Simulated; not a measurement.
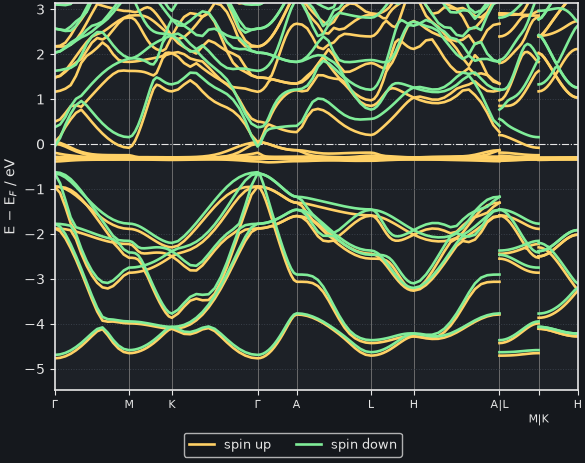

Band structure. Energies are counted from the Fermi level.

Which Bravais lattice do the labels of the path belong to?

Answer. A hexagonal (primitive) lattice: the path Γ–M–K–Γ–A–L–H–A|L–M|K–H runs through the special points of its Brillouin zone.

System: EuMg2Bi2, space group P-3m1 (No. 164), 5 atoms in the cell; a = 4.772 Å, c = 7.837 Å (hexagonal axes).

Computed with an electronic-structure code: LDA, built-in PAW, collinear spin, ferromagnetic start, no spin-orbit coupling, 7×7×4 k mesh, 420 eV cutoff, Fermi-Dirac smearing of 0.05 eV.

Metal, semiconductor or insulator?

Answer. A metal: bands cross the Fermi level along this path.

Which levels at H lie nearest to the Fermi level?

Answer. At H the nearest levels lie 0.30 eV below and 1.03 eV above the Fermi level.

The run ends ferromagnetic, with 6.99 μB a cell. Without U or exact exchange the open f shell lies at the Fermi level, which spoils levels, moments and volumes. Spin-orbit coupling is left out, which matters for Bi and Eu. The magnetic state is the one that this start led to; another may lie lower. The PAW data sets were made with another functional.

The LDA band structure behind this (5 atoms in its input) took 45 s of wall time on 2 threads of Arm Neoverse V2, with a peak memory of 0.97 GiB. The command was `dft run input.yaml --threads 2 --pin off --max-ram 5632MiB --backend cpu --events-out ev --progress --plain --runs-dir out`. The host was shared, and the program was a development build.
